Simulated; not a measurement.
# Atoms in AlGa₃N₄

AlGa₃N₄, monoclinic, space group Pm (No. 6), with a = 5.139 Å, b = 3.163 Å, c = 5.477 Å and β = 90.0°. Cell and atoms were relaxed with r²SCAN.

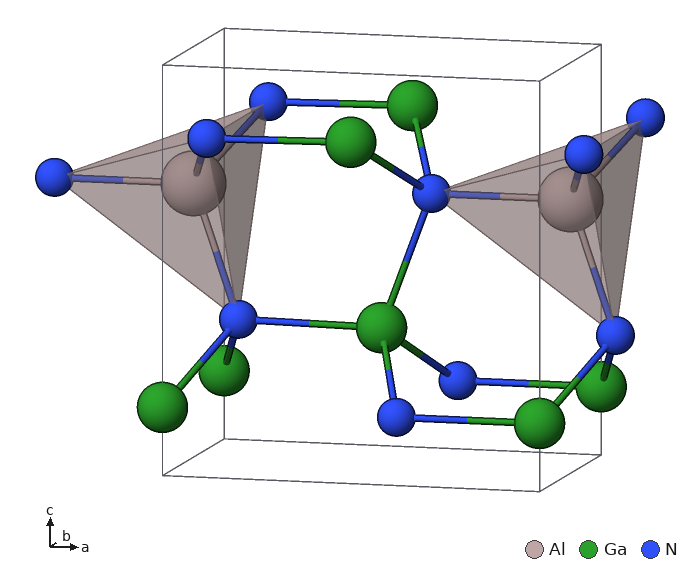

The Al atoms sit inside the shaded polyhedra. Thin lines mark the conventional cell. Atoms beyond the cell are drawn where they complete the neighbours of those inside.

Around each Al lie four N, at the corners of a tetrahedron, 1.89–1.90 Å away. Each Ga has four N neighbours, 1.94–1.96 Å away, at the corners of a tetrahedron. The AlN₄ tetrahedra share corners with one another. The GaN₄ tetrahedra share corners with one another. The bonds link all atoms into one three-dimensional net.

With 1 formula unit in a cell of 89.0 Å³ the density is 5.45 g/cm³. The structure is taken as given: this run doesn't tell whether it is the form that the compound takes at room conditions.

The run (cell relaxation, r2SCAN, AlGa3N4, 8 atoms, k-mesh 5×8×5, cutoff 500 eV) took 41 s on 4 threads of Arm Neoverse V1, shared host.
